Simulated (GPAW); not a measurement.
# Angle-resolved view of the (100) face of bcc Li (8-atom slab)

Aim: the bands that angle-resolved photoemission would see on the (100) face of bcc Li (8-atom slab), and the vacuum level.

Method: DFT, PBEsol, PAW datasets of GPAW, plane waves, scalar-relativistic, in GPAW 26.7.0.

**1. The starting structure**

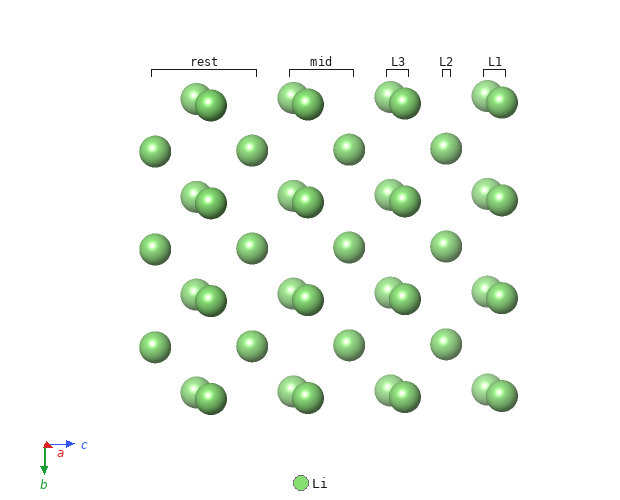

The cell as given, from the side, with the c axis across the page (lithium green). 1×3×1 cells are drawn. Some periodic images of atoms are drawn too.

The cell holds 8 atoms: 8 Li. Cell: a = 3.509 Å, b = 3.509 Å, c = 25.283 Å, α = 90.0°, β = 90.0°, γ = 90.0°. It derives from Li. How the cell was made: stoichiometric; both faces alike. Regions: L1, 1 atom (1 Li); L2, 1 atom (1 Li); L3, 1 atom (1 Li); mid, 2 atoms (2 Li); rest, 3 atoms (3 Li). Vacuum lies along c.

Coordinates:

```xyz
8
Lattice="3.5093 0.0000 0.0000 0.0000 3.5093 0.0000 0.0000 0.0000 25.2826" Properties=species:S:1:pos:R:3
Li    3.5093    3.5093   18.7825
Li    1.7547    1.7547   17.0279
Li    3.5093    3.5093   15.2732
Li    1.7547    1.7547   13.5186
Li    3.5093    3.5093   11.7640
Li    1.7547    1.7547   10.0093
Li    3.5093    3.5093    8.2547
Li    1.7547    1.7547    6.5000
```

**2. Relaxing the atoms**

The cut or typed positions aren't at rest, and spectra shift with geometry, so the relaxation comes first. 2 atoms are held to stand for the bulk.

run.py reads:

```python
import json
import numpy as np
from ase import Atoms
from ase.parallel import paropen
from gpaw import GPAW, PW, FermiDirac, Mixer, MixerDif, setup_paths
from ase.constraints import FixAtoms
from ase.optimize import BFGS

setup_paths.insert(0, '.')
atoms = Atoms(['Li', 'Li', 'Li', 'Li', 'Li', 'Li', 'Li', 'Li'],
              cell=[[3.5093, 0.0, 0.0], [0.0, 3.5093, 0.0], [0.0, 0.0, 25.28255]],
              scaled_positions=[[1.0, 1.0, 0.742906], [0.5, 0.5, 0.673504], [1.0, 1.0, 0.604102], [0.5, 0.5, 0.534701], [1.0, 1.0, 0.465299], [0.5, 0.5, 0.395898], [1.0, 1.0, 0.326496], [0.5, 0.5, 0.257094]],
              pbc=(True, True, True))
params = dict(mode=PW(500),
              xc='PBEsol',
              kpts={'size': (8, 8, 1), 'gamma': True},
              occupations=FermiDirac(0.05),
              nbands=-8,
              maxiter=200,
              txt='gs.txt',
              mixer=Mixer(0.05, 8, 80))
atoms.set_constraint(FixAtoms([3, 4]))
atoms.calc = calc = GPAW(**params)
opt = BFGS(atoms, trajectory='relax.traj', logfile='relax.log')
done = opt.run(fmax=0.03, steps=45)
atoms.get_potential_energy()
ef = calc.get_fermi_level()
nk, ns = len(calc.get_ibz_k_points()), calc.get_number_of_spins()
out = dict(free=atoms.get_potential_energy(force_consistent=True), ef=ef, nel=calc.get_number_of_electrons(), cell=atoms.cell[:], frac=atoms.get_scaled_positions(wrap=False),
           eig=[[calc.get_eigenvalues(k, s) for k in range(nk)] for s in range(ns)], forces=atoms.get_forces(apply_constraint=False), done=bool(done))
out['v'] = calc.get_electrostatic_potential().mean(axis=(0, 1))
with paropen('out.json', 'w') as f:
    json.dump(out, f, default=lambda a: a.tolist())
```

The run is started by

```sh
$ gpaw-setup -f PBEsol Li > setup.log
$ OMP_NUM_THREADS=1 mpirun -n 4 gpaw python run.py > run.log
```

The program printed:

```text
__  _  _
 | _ |_)|_||  |
 |__||  | ||/\| - 26.7.0

units:  Angstrom and eV
cores:  4
OpenMP: True

Versions:

Paths:

Git-hashes:

OMP_NUM_THREADS: 1

Environment variables:
  GPAW_CPUPY:          False
  GPAW_DEBUG:          False
  GPAW_MPI_BACKEND:    cgpaw
  GPAW_MPI_OPTIONS:    None
  GPAW_NO_C_EXTENSION: False
  GPAW_NO_GPU_MPI:     False
  GPAW_TRACE:          False
  GPAW_USE_GPUS:       False

Input parameters:
  mode=PW(ecut=500.0),
  kpts=MonkhorstPack(size=(8, 8, 1), gamma=True),
  maxiter=200,
  mixer=Pulay(name='pulay', nmaxold=8, beta=0.05, weight=80, sigma=0.015, g_ss=None),
  nbands=-8,
  occupations=Occupations(name='fermi-dirac', width=0.05, fixmagmom=False),
  xc=XC(name='PBEsol')

Diagonalizing LCAO Hamiltonian
Converting LCAO to pw mode
   .--------.
  /|        |
 * |        |
 | |        |
 | |        |
 | |        |
 | |        |
 | |        |
 | |        |
 | |        |
 Li|        |
 | |  Li    |
 | |        |
 | |        |
 Li|        |
 | |  Li    |
 | |        |
 | |        |
 | |        |
 Li|        |
 | |  Li    |
 | |        |
 | |        |
 Li|        |
 | |  Li    |
 | |        |
 | |        |
 | |        |
 | |        |
 | |        |
 | |        |
 | .--------.
 |/        /
 *--------*

Atoms  # Å, Bohr magnetons
|   | symbol |        x |        y |         z |    initial magnetic moments |
|---|--------|----------|----------|-----------|-----------------------------|
| 0 |     Li | 3.509300 | 3.509300 | 18.782558 | ( 0.0000,  0.0000,  0.0000) |
| 1 |     Li | 1.754650 | 1.754650 | 17.027899 | ( 0.0000,  0.0000,  0.0000) |
| 2 |     Li | 3.509300 | 3.509300 | 15.273239 | ( 0.0000,  0.0000,  0.0000) |
| 3 |     Li | 1.754650 | 1.754650 | 13.518605 | ( 0.0000,  0.0000,  0.0000) |
| 4 |     Li | 3.509300 | 3.509300 | 11.763945 | ( 0.0000,  0.0000,  0.0000) |
| 5 |     Li | 1.754650 | 1.754650 | 10.009311 | ( 0.0000,  0.0000,  0.0000) |
| 6 |     Li | 3.509300 | 3.509300 |  8.254651 | ( 0.0000,  0.0000,  0.0000) |
| 7 |     Li | 1.754650 | 1.754650 |  6.499992 | ( 0.0000,  0.0000,  0.0000) |

Unit cell  # Å
| periodic |        x |        y |         z |   lengths |    angles |
|----------|----------|----------|-----------|-----------|-----------|
|      yes | 3.509300 | 0.000000 |  0.000000 |  3.509300 | 90.000000 |
|      yes | 0.000000 | 3.509300 |  0.000000 |  3.509300 | 90.000000 |
|      yes | 0.000000 | 0.000000 | 25.282550 | 25.282550 | 90.000000 |

Number of symmetries: 8
Symmetry operations  # r_c * U_cc + t_c -> r_c
|   | kind |            matrix            |
|---|------|------------------------------|
| 0 |  E   |  1, 0, 0,  0, 1, 0,  0, 0, 1 |
| 1 |  σ   |  1, 0, 0,  0,-1, 0,  0, 0, 1 |
| 2 |  σ   |  0, 1, 0,  1, 0, 0,  0, 0, 1 |
| 3 |  C4  |  0, 1, 0, -1, 0, 0,  0, 0, 1 |
| 4 |  C4  |  0,-1, 0,  1, 0, 0,  0, 0, 1 |
| 5 |  σ   |  0,-1, 0, -1, 0, 0,  0, 0, 1 |
| 6 |  σ   | -1, 0, 0,  0, 1, 0,  0, 0, 1 |
| 7 |  C2  | -1, 0, 0,  0,-1, 0,  0, 0, 1 |

BZ-sampling:
  Number of BZ points: 64
  Number of IBZ points: 15

  Monkhorst-Pack size: [8, 8, 1]
  Monkhorst-Pack shift: [0.0625, 0.0625, 0.0]

K-points  # in reciprocal-cell coordinates
|     |                                coordinates |     weight |
|-----|--------------------------------------------|------------|
|   0 | (  0.00000000,   0.00000000,   0.00000000) | 0.01562500 |
|   1 | (  0.12500000,   0.00000000,   0.00000000) | 0.06250000 |
|   2 | (  0.12500000,   0.12500000,   0.00000000) | 0.06250000 |
|   3 | (  0.25000000,   0.00000000,   0.00000000) | 0.06250000 |
|   4 | (  0.25000000,   0.12500000,   0.00000000) | 0.12500000 |
|   5 | (  0.25000000,   0.25000000,   0.00000000) | 0.06250000 |
|   6 | (  0.37500000,   0.00000000,   0.00000000) | 0.06250000 |
|   7 | (  0.37500000,   0.12500000,   0.00000000) | 0.12500000 |
|   8 | (  0.37500000,   0.25000000,   0.00000000) | 0.12500000 |
|   9 | (  0.37500000,   0.37500000,   0.00000000) | 0.06250000 |
| ... |                                            |            |
|  14 | (  0.50000000,   0.50000000,   0.00000000) | 0.01562500 |

Plane wave coefficients: 7938
Cutoff: 500.0 eV

Spin-components: 1 (collinear spins)
Bands:           12
Projectors:      40
Spin-degeneracy: 2
Datatype:        complex128

  Storage: CPU
  Wave functions: 22_685_760 bytes (5_671_440 per core)
  Projectors: 41_590_560 bytes (10_397_640 per core)

Parallelization:
  kpt:    4
  domain: 1
  band:   1

Density:
  Valence electrons: 8.0
  Components: 1
  Grid points: [ 20  20 135]
  Charge: 0.0  # |e|

Potential:
  Grid points: [ 20  20 135]

species:
  Li:
    name:    Lithium
    Z:       3.0
    valence: 1
    core:    2
    charge:  0.0  # [|e|]
    compensation charges:
      type: gauss
      rc: 0.33  # [Å]
      lmax: 2
    cutoffs:
      filter: 1.91  # [Å]
      core: 2.55  # [Å]
    projectors
    | kind |    occ | energy [eV] | rcut [Å] |
    |------|--------|-------------|----------|
    |   2s |  1.000 |      -2.822 |    1.058 |
    |   2p |  0.000 |      -1.056 |    1.058 |
    |    s |        |      24.389 |    1.058 |
    |    p |        |      26.155 |    1.058 |
    |    d |        |       0.000 |    1.058 |

    Using partial waves for Li as LCAO basis

Reference energy: -1608.286985  # eV

eigensolver:
  PPCG
  Converge bands: occupied
  niter=2

density mixing:
  Pulay-Mixer
  Linear mixing parameters: 0.05
  Old densities: 8
  Fourier metric: weight=80, sigma=0.015

occupation numbers:
  Fermi-Dirac:
    width: 0.0500  # eV

poisson solver:
  ecut: 4000.0  # eV

xc functional:
  name: PBEsol with 2 nearest neighbor stencil

Initialization done in: 1.278 s

convergence criteria:
- Maximum [total energy] change in last 3 cyles: 0.0005 eV / valence electron
- Maximum integral of absolute [dens]ity change: 0.0001 electrons / valence electron
- Maximum integral of absolute [eigenst]ate change: 4e-08 eV^2 / valence electron
maximum number of iterations: 200

SCF iterations
|iter     |     time |      energy | eigst |  dens |
|---------|----------|-------------|-------|-------|
|iter:   1|       0s |  -15.552766 | -0.16 |       |
|iter:   2|       1s |  -15.171296 | -1.20 | -0.68 |
|iter:   3|       1s |  -15.102352 | -2.44 | -0.88 |
|iter:   4|       2s |  -14.984496 | -2.58 | -0.94 |
|iter:   5|       3s |  -15.001299 | -2.73 | -1.18 |
|iter:   6|       4s |  -14.974239 | -3.30 | -1.23 |
|iter:   7|       4s |  -14.981263 | -3.47 | -1.49 |
|iter:   8|       5s |  -14.980562 | -3.09 | -1.53 |
|iter:   9|       6s |  -14.980257c| -4.64 | -2.17 |
|iter:  10|       7s |  -14.980023c| -5.04 | -2.33 |
|iter:  11|       8s |  -14.980005c| -6.17 | -2.75 |
|iter:  12|       8s |  -14.979998c| -6.96 | -3.28 |
|iter:  13|       9s |  -14.980003c| -6.96 | -3.46 |
|iter:  14|      10s |  -14.980003c| -7.65c| -4.10c|

Converged in 14 steps
SCF loop duration: 10.704 s (0.765 s/step)
Energy contributions relative to reference atoms: (reference = -1608.286985)

Energy contributions:
  Kinetic:          11.841185
  Coulomb:         -10.871159
  Zero:              0.000246
  External:          0.000000
  Xc:              -15.937563
  Entropy:          -0.025425
  Spinorbit:         0.000000
  ----------------------------
  Free energy:     -14.992715
  Extrapolated:    -14.980003

dipole moment: (-8.075421, -8.075421, 0.000150)  # |e|*Ang

Fermi level: -1.111
Eigenvalues  # (at kpt = [0.000, 0.000, 0.000])
| band index |      eig [eV] | occ [0-2] |
|------------|---------------|-----------|
|          0 |        -4.514 |     2.000 |
|          1 |        -4.173 |     2.000 |
|          2 |        -3.619 |     2.000 |
|          3 |        -2.852 |     2.000 |
|          4 |        -1.940 |     2.000 |
|          5 |        -1.010 |     0.235 |
|          6 |        -0.058 |     0.000 |
|          7 |         1.053 |     0.000 |
|          8 |         1.622 |     0.000 |
|          9 |         2.825 |     0.000 |
|         10 |         2.836 |     0.000 |
|         11 |         4.303 |     0.000 |

No gap
No difference between direct/indirect transitions

Forces  # eV/Ang
|       x |       y |        z |
|---------|---------|----------|
| 0.00000 | 0.00000 | -0.00310 |  # Li   0
| 0.00000 | 0.00000 | -0.06987 |  # Li   1
| 0.00000 | 0.00000 |  0.02779 |  # Li   2
| 0.00000 | 0.00000 |  0.02168 |  # Li   3
| 0.00000 | 0.00000 | -0.02168 |  # Li   4
| 0.00000 | 0.00000 | -0.02779 |  # Li   5
| 0.00000 | 0.00000 |  0.06987 |  # Li   6
| 0.00000 | 0.00000 |  0.00310 |  # Li   7

Force computation time: 0.266  # s
   .--------.
  /|        |
 * |        |
 | |        |
 | |        |
 | |        |
 | |        |
 | |        |
 | |        |
 | |        |
 Li|        |
 | |  Li    |
 | |        |
 | |        |
 Li|        |
 | |  Li    |
 | |        |
 | |        |
 | |        |
 Li|        |
 | |  Li    |
 | |        |
 | |        |
 Li|        |
 | |  Li    |
 | |        |
 | |        |
 | |        |
 | |        |
 | |        |
 | |        |
 | .--------.
 |/        /
 *--------*

Atoms  # Å, Bohr magnetons
|   | symbol |        x |        y |         z |    initial magnetic moments |
|---|--------|----------|----------|-----------|-----------------------------|
| 0 |     Li | 3.509300 | 3.509300 | 18.782514 | ( 0.0000,  0.0000,  0.0000) |
| 1 |     Li | 1.754650 | 1.754650 | 17.026900 | ( 0.0000,  0.0000,  0.0000) |
| 2 |     Li | 3.509300 | 3.509300 | 15.273636 | ( 0.0000,  0.0000,  0.0000) |
| 3 |     Li | 1.754650 | 1.754650 | 13.518605 | ( 0.0000,  0.0000,  0.0000) |
| 4 |     Li | 3.509300 | 3.509300 | 11.763945 | ( 0.0000,  0.0000,  0.0000) |
| 5 |     Li | 1.754650 | 1.754650 | 10.008914 | ( 0.0000,  0.0000,  0.0000) |
| 6 |     Li | 3.509300 | 3.509300 |  8.255650 | ( 0.0000,  0.0000,  0.0000) |
| 7 |     Li | 1.754650 | 1.754650 |  6.500036 | ( 0.0000,  0.0000,  0.0000) |

Unit cell  # Å
| periodic |        x |        y |         z |   lengths |    angles |
|----------|----------|----------|-----------|-----------|-----------|
|      yes | 3.509300 | 0.000000 |  0.000000 |  3.509300 | 90.000000 |
|      yes | 0.000000 | 3.509300 |  0.000000 |  3.509300 | 90.000000 |
|      yes | 0.000000 | 0.000000 | 25.282550 | 25.282550 | 90.000000 |

Initialization done in: 0.351 s

convergence criteria:
- Maximum [total energy] change in last 3 cyles: 0.0005 eV / valence electron
- Maximum integral of absolute [dens]ity change: 0.0001 electrons / valence electron
- Maximum integral of absolute [eigenst]ate change: 4e-08 eV^2 / valence electron
maximum number of iterations: 200

SCF iterations
|iter     |     time |      energy | eigst |  dens |
|---------|----------|-------------|-------|-------|
|iter:   1|      11s |  -14.980465c| -5.53 |       |
|iter:   2|      12s |  -14.980158c| -6.01 | -2.29 |
|iter:   3|      13s |  -14.980163c| -7.38 | -2.99 |
|iter:   4|      13s |  -14.980165c| -6.78 | -3.13 |
|iter:   5|      14s |  -14.980165c| -7.67c| -4.06c|

Converged in 5 steps
SCF loop duration: 3.448 s (0.690 s/step)
Energy contributions relative to reference atoms: (reference = -1608.286985)

Energy contributions:
  Kinetic:          11.843584
  Coulomb:         -10.873142
  Zero:              0.000111
  External:          0.000000
  Xc:              -15.938007
  Entropy:          -0.025421
  Spinorbit:         0.000000
  ----------------------------
  Free energy:     -14.992875
  Extrapolated:    -14.980165

dipole moment: (-8.075496, -8.075496, -0.000143)  # |e|*Ang

Fermi level: -1.111
Eigenvalues  # (at kpt = [0.000, 0.000, 0.000])
| band index |      eig [eV] | occ [0-2] |
|------------|---------------|-----------|
|          0 |        -4.514 |     2.000 |
|          1 |        -4.174 |     2.000 |
|          2 |        -3.619 |     2.000 |
|          3 |        -2.852 |     2.000 |
|          4 |        -1.940 |     2.000 |
|          5 |        -1.010 |     0.236 |
|          6 |        -0.059 |     0.000 |
|          7 |         1.054 |     0.000 |
|          8 |         1.622 |     0.000 |
|          9 |         2.825 |     0.000 |
|         10 |         2.835 |     0.000 |
|         11 |         4.303 |     0.000 |

No gap
No difference between direct/indirect transitions

Forces  # eV/Ang
|       x |       y |        z |
|---------|---------|----------|
| 0.00000 | 0.00000 | -0.00354 |  # Li   0
| 0.00000 | 0.00000 | -0.06826 |  # Li   1
| 0.00000 | 0.00000 |  0.02654 |  # Li   2
| 0.00000 | 0.00000 |  0.02225 |  # Li   3
| 0.00000 | 0.00000 | -0.02227 |  # Li   4
| 0.00000 | 0.00000 | -0.02656 |  # Li   5
| 0.00000 | 0.00000 |  0.06825 |  # Li   6
| 0.00000 | 0.00000 |  0.00354 |  # Li   7

Force computation time: 0.266  # s
   .--------.
  /|        |
 * |        |
 | |        |
 | |        |
 | |        |
 | |        |
 | |        |
 | |        |
 | |        |
 Li|        |
 | |  Li    |
 | |        |
 | |        |
 Li|        |
 | |  Li    |
 | |        |
 | |        |
 | |        |
 Li|        |
 | |  Li    |
 | |        |
 | |        |
 Li|        |
 | |  Li    |
 | |        |
 | |        |
 | |        |
 | |        |
 | |        |
 | |        |
 | .--------.
 |/        /
 *--------*

Atoms  # Å, Bohr magnetons
|   | symbol |        x |        y |         z |    initial magnetic moments |
|---|--------|----------|----------|-----------|-----------------------------|
| 0 |     Li | 3.509300 | 3.509300 | 18.780549 | ( 0.0000,  0.0000,  0.0000) |
| 1 |     Li | 1.754650 | 1.754650 | 16.988981 | ( 0.0000,  0.0000,  0.0000) |
| 2 |     Li | 3.509300 | 3.509300 | 15.288383 | ( 0.0000,  0.0000,  0.0000) |
| 3 |     Li | 1.754650 | 1.754650 | 13.518605 | ( 0.0000,  0.0000,  0.0000) |
| 4 |     Li | 3.509300 | 3.509300 | 11.763945 | ( 0.0000,  0.0000,  0.0000) |
| 5 |     Li | 1.754650 | 1.754650 |  9.994155 | ( 0.0000,  0.0000,  0.0000) |
| 6 |     Li | 3.509300 | 3.509300 |  8.293564 | ( 0.0000,  0.0000,  0.0000) |
| 7 |     Li | 1.754650 | 1.754650 |  6.502001 | ( 0.0000,  0.0000,  0.0000) |

Unit cell  # Å
| periodic |        x |        y |         z |   lengths |    angles |
|----------|----------|----------|-----------|-----------|-----------|
|      yes | 3.509300 | 0.000000 |  0.000000 |  3.509300 | 90.000000 |
|      yes | 0.000000 | 3.509300 |  0.000000 |  3.509300 | 90.000000 |
|      yes | 0.000000 | 0.000000 | 25.282550 | 25.282550 | 90.000000 |

Initialization done in: 0.358 s

convergence criteria:
- Maximum [total energy] change in last 3 cyles: 0.0005 eV / valence electron
- Maximum integral of absolute [dens]ity change: 0.0001 electrons / valence electron
- Maximum integral of absolute [eigenst]ate change: 4e-08 eV^2 / valence electron
maximum number of iterations: 200

SCF iterations
|iter     |     time |      energy | eigst |  dens |
|---------|----------|-------------|-------|-------|
|iter:   1|      15s |  -15.307080 | -2.33 |       |
|iter:   2|      16s |  -14.999134 | -2.71 | -0.73 |
|iter:   3|      17s |  -14.990133 | -4.23 | -1.44 |
|iter:   4|      17s |  -14.983695 | -3.82 | -1.58 |
|iter:   5|      18s |  -14.983559 | -4.99 | -2.28 |
|iter:   6|      19s |  -14.983549c| -6.06 | -2.43 |
|iter:   7|      20s |  -14.983442c| -5.67 | -2.49 |
|iter:   8|      21s |  -14.983435c| -6.38 | -2.85 |
|iter:   9|      21s |  -14.983446c| -6.33 | -2.83 |
|iter:  10|      22s |  -14.983443c| -8.05c| -3.78 |
|iter:  11|      23s |  -14.983445c| -8.13c| -3.86 |
|iter:  12|      23s |  -14.983446c| -8.21c| -4.32c|

Converged in 12 steps
SCF loop duration: 8.860 s (0.738 s/step)
Energy contributions relative to reference atoms: (reference = -1608.286985)

Energy contributions:
  Kinetic:          11.845944
  Coulomb:         -10.870791
  Zero:              0.000110
  External:          0.000000
  Xc:              -15.945995
  Entropy:          -0.025428
  Spinorbit:         0.000000
  ----------------------------
  Free energy:     -14.996160
  Extrapolated:    -14.983446

dipole moment: (-8.075411, -8.075411, 0.000176)  # |e|*Ang

Fermi level: -1.106
Eigenvalues  # (at kpt = [0.000, 0.000, 0.000])
| band index |      eig [eV] | occ [0-2] |
|------------|---------------|-----------|
|          0 |        -4.512 |     2.000 |
|          1 |        -4.176 |     2.000 |
|          2 |        -3.610 |     2.000 |
|          3 |        -2.849 |     2.000 |
|          4 |        -1.930 |     2.000 |
|          5 |        -1.011 |     0.260 |
|          6 |        -0.078 |     0.000 |
|          7 |         1.070 |     0.000 |
|          8 |         1.615 |     0.000 |
|          9 |         2.826 |     0.000 |
|         10 |         2.838 |     0.000 |
|         11 |         4.602 |     0.000 |

No gap
No difference between direct/indirect transitions

Forces  # eV/Ang
|        x |       y |        z |
|----------|---------|----------|
|  0.00000 | 0.00000 | -0.02873 |  # Li   0
|  0.00000 | 0.00000 | -0.01182 |  # Li   1
|  0.00000 | 0.00000 | -0.01478 |  # Li   2
| -0.00000 | 0.00000 |  0.03328 |  # Li   3
|  0.00000 | 0.00000 | -0.03326 |  # Li   4
|  0.00000 | 0.00000 |  0.01481 |  # Li   5
| -0.00000 | 0.00000 |  0.01177 |  # Li   6
|  0.00000 | 0.00000 |  0.02867 |  # Li   7

Force computation time: 0.264  # s
```

Wall time 28 s (4 MPI ranks of Arm Neoverse V1, shared host); 1.9 min of CPU time.

[end of part 1 of 3]

[Logs are printed without paths, hosts, clocks, repeated set-up lines and the standing remarks that a program may print on its own settings, such as how far it seeks lower states.]

[Hosts, paths, dates, database ids (printed as entryN), source tags and the programs' standing remarks are cut or masked in the printed files.]

[Maps of the electrostatic potential energy from the unnamed code leave out the sawtooth potential of an applied field or a dipole correction, so their vacuum need not be flat; work functions include it.]
